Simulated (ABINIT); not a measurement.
Related calculations, starting from AlN (F-43m).

```cif
data_structure
_symmetry_space_group_name_H-M 'P 1'
_symmetry_Int_Tables_number 1
_cell_length_a 3.0886
_cell_length_b 3.0886
_cell_length_c 3.0886
_cell_angle_alpha 60.000
_cell_angle_beta 60.000
_cell_angle_gamma 60.000
_cell_volume 20.83
loop_
_atom_site_label
_atom_site_type_symbol
_atom_site_fract_x
_atom_site_fract_y
_atom_site_fract_z
_atom_site_occupancy
Al1 Al 0.00000 0.00000 0.00000 1
N2 N 0.75000 0.75000 0.75000 1
```

The cell and positions are those that the Materials Project relaxed with its own functionals (PBE, PBE+U or r2SCAN), kept fixed. This is not the form that AlN usually takes at ambient conditions.

Binding of the lowest exciton below the direct gap on several meshes. The term is the screened Coulomb energy of one cell of the mesh. Program: ABINIT 10.8.3.

| run | mesh cell's Coulomb term (eV) | binding (eV) |
| --- | --- | --- |
| 12×12×12 | 0.2727 | 0.295 |
| 10×10×10 | 0.3272 | 0.349 |
| 6×6×6 | 0.5454 | 0.564 |

Question: Fit the values against the mesh cell's Coulomb term by a straight line and predict the withheld run, 8×8×8 (mesh cell's Coulomb term = 0.409). How good is the prediction?

Least squares: the means are x = 0.3818 and y = 0.403 eV; Σ(x − x̄)(y − ȳ) = 0.04121 and Σ(x − x̄)² = 0.04164, so the slope is 0.9895.

binding: 0.025 +0.9895 x eV, with an r.m.s. residual of 0.000 eV. It predicts 0.430 eV; the run gave 0.430 eV, a miss of +0.000 eV, 0 % of the range of the series. The prediction is good.

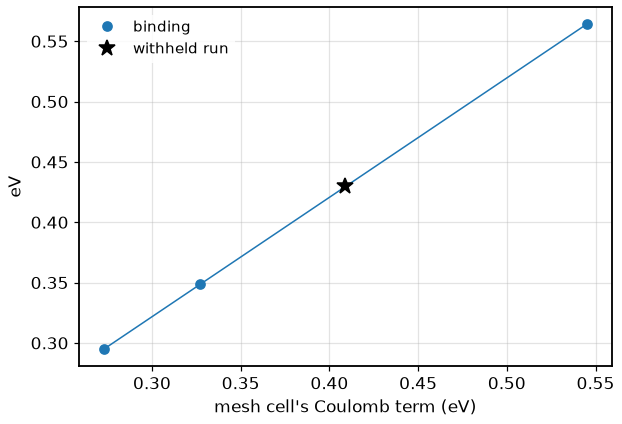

The fit and the withheld run.

The binding follows the mesh's own term while the mesh is too coarse to resolve the exciton, and levels off only beyond that, so no converged binding can be read from this line.

Limits: not at the basis limit.

Wall times in the study that this comes from, which may hold more runs than are used here (ABINIT, PBE, AlN, 2 atoms, cutoff 36 Ha), all on 4 MPI ranks of Arm Neoverse V2, shared host:

| run | k-mesh | bands | empty bands | screening cutoff | wall time |
| --- | --- | --- | --- | --- | --- |
| SCF | 8×8×8 | – | – | – | 3.5 s |
| states at fixed density | 6×6×6 | 59 | – | – | 10 s |
| BSE | 6×6×6 | 5 | 1 | 3 Ha | 4.4 s |
| states at fixed density | 8×8×8 | 16 | – | – | 3 s |
| BSE | 8×8×8 | 5 | 1 | 3 Ha | 23 s |
| states at fixed density | 10×10×10 | 16 | – | – | 3.9 s |
| BSE | 10×10×10 | 5 | 1 | 3 Ha | 2 min |
| states at fixed density | 12×12×12 | 16 | – | – | 4.7 s |
| BSE | 12×12×12 | 5 | 1 | 3 Ha | 8.6 min |

Each time is that of one step. Some steps read the files of earlier runs, which need not all be listed here.

[Paths, hosts, dates, memory and timing lines, banners, echoed tables and standing remarks are left out of the program output.]

[Logs are printed without paths, hosts, clocks, repeated set-up lines and the standing remarks that a program may print on its own settings, such as how far it seeks lower states.]

[Runs of the session that timed out or met a known fault of the program may be left out.]

[Hosts, paths, dates, database ids (printed as entryN), source tags and the programs' standing remarks are cut or masked in the printed files.]

[G0W0 gaps are taken among the corrected bands and points alone; a level outside them can change the order at an edge.]

[Where the unnamed code stands beside ABINIT at settings called matched, ABINIT's density can come from a denser mesh and the files from another edition; pairs whose starting gaps differed by over 0.03 eV were left out, so agreement reads better than it is.]
